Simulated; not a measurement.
# Electron bands of CaC₂

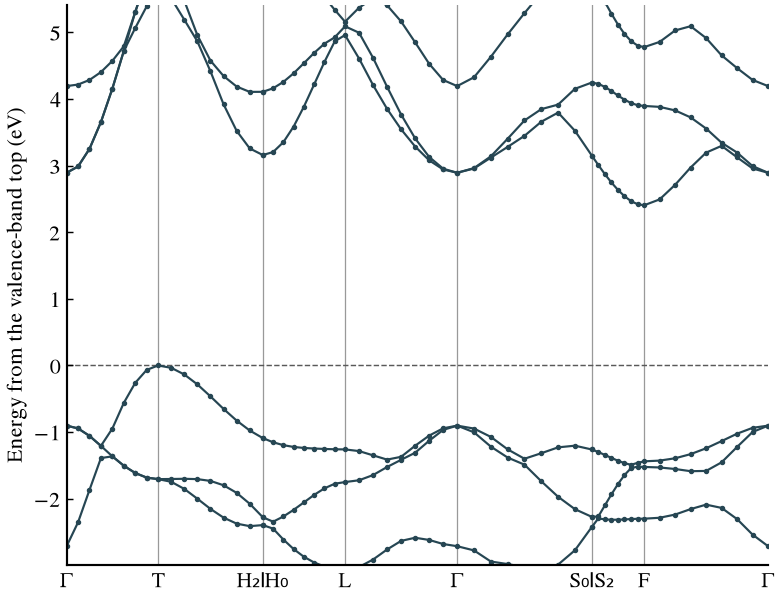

CaC₂ in the trigonal space group R3̄m, with a = 3.770 Å and c = 11.558 Å. These bands were computed with LDA (a plane-wave cutoff of 420 eV and 9 × 9 × 9 k-points). Dots are the computed points. Zero is the top of the valence band.

Along this path the valence-band top lies at T and the conduction-band bottom at F. The gap between them is 2.41 eV and indirect; the smallest vertical gap is 3.80 eV, at Γ. LDA as a rule gives too small a gap, so the measured one is probably larger. The run says nothing on whether this crystal structure is the stable one.

What the underlying runs cost (LDA, CaC2, 3 atoms, k-mesh 9×9×9, cutoff 420 eV), all on 2 threads of Arm Neoverse V1, shared host:

| run | dense mesh | wall time |
| --- | --- | --- |
| cell relaxation | – | 3.9 s |
| SCF, dense-mesh levels and bands, from a saved state | 15×15×15 | 6.6 s |
